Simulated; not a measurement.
# SnSb: phonon dispersion

SnSb (space group Fm3̄m, No. 225); a = 6.086 Å. The plot shows phonons computed with PBEsol by linear response on a 4 × 4 × 4 mesh of wavevectors (a plane-wave cutoff of 420 eV and 12 × 12 × 12 k-points), at the computed lattice constants.

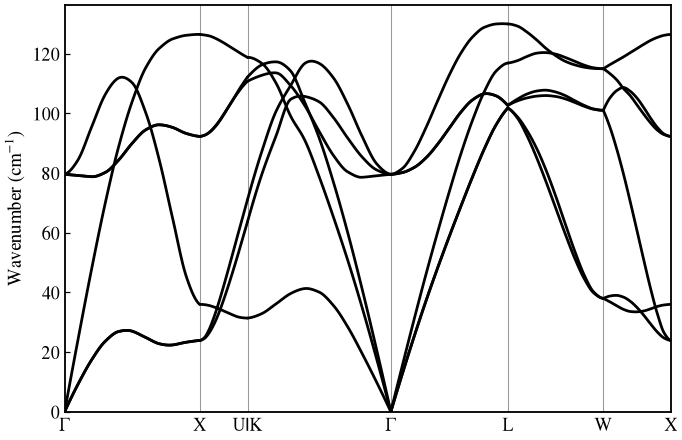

On the lines shown the spectrum ends at 130 cm⁻¹, at L. The slopes of the acoustic branches next to Γ give speeds of sound towards X of 1.7 km/s for the two transverse waves and 4.5 km/s for the longitudinal one. Along Γ–X, for example, the two lowest branches coincide: they are the transverse acoustic pair, which reaches 23.9 cm⁻¹ at X. The zero-point energy comes to 16.4 meV per atom.

| point | frequencies (cm⁻¹) |
| --- | --- |
| Γ | 0.0 (3×), 79.6 (3×) |
| X | 23.9 (2×), 36.0, 92.3 (2×), 126 |
| U, K | 31.4, 63.7, 71.1, 111, 112, 119 |
| L | 102 (2×), 103 (2×), 117, 130 |
| W | 38.0 (2×), 101 (2×), 115 (2×) |

Cost of the run (DFPT phonons, PBEsol, SnSb, 2 atoms, k-mesh 12×12×12, cutoff 420 eV, q-mesh 4×4×4): 4.7 min of wall time on 4 threads of Arm Neoverse V2, shared host.
